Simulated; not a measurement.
# EuAl₄: which moments are parallel?

EuAl₄, tetragonal, space group I4/mmm (No. 139). Collinear spins, PBEsol+U. Red arrows stand for moments up, blue ones for moments down; the arrows' direction in space is only a way to draw them. Other atoms are drawn small. Thin lines mark a cell that repeats in the calculation.

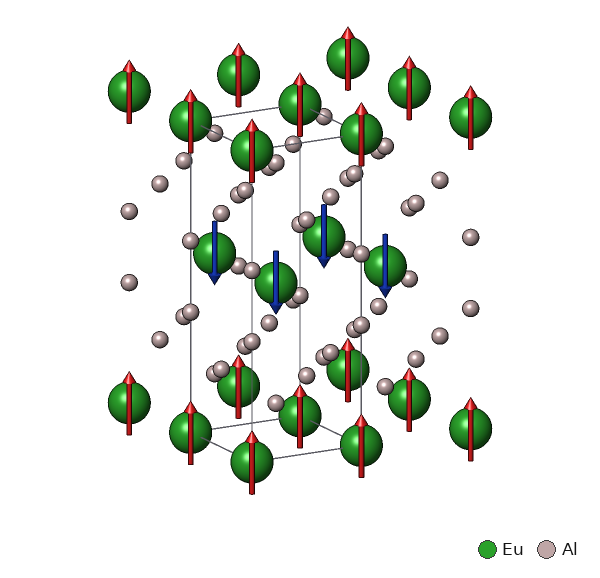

The Eu atoms carry 6.93 μB each, as the program attributes them to the atoms. Counted once each, as many moments point up as down, so the order is antiferromagnetic; the picture shows some atoms more than once. Seen from any one Eu atom, all four Eu at 4.34 Å are parallel; all four Eu at 6.13 Å are parallel; all eight Eu at 6.38 Å are antiparallel. Whether this order is the lowest in energy takes runs of other orders to tell.

Cost of the run (SCF, PBEsol+U, spin-polarised, EuAl4, 10 atoms, k-mesh 7×14×14, cutoff 420 eV): 47 s of wall time on 4 threads of Arm Neoverse V1, shared host.
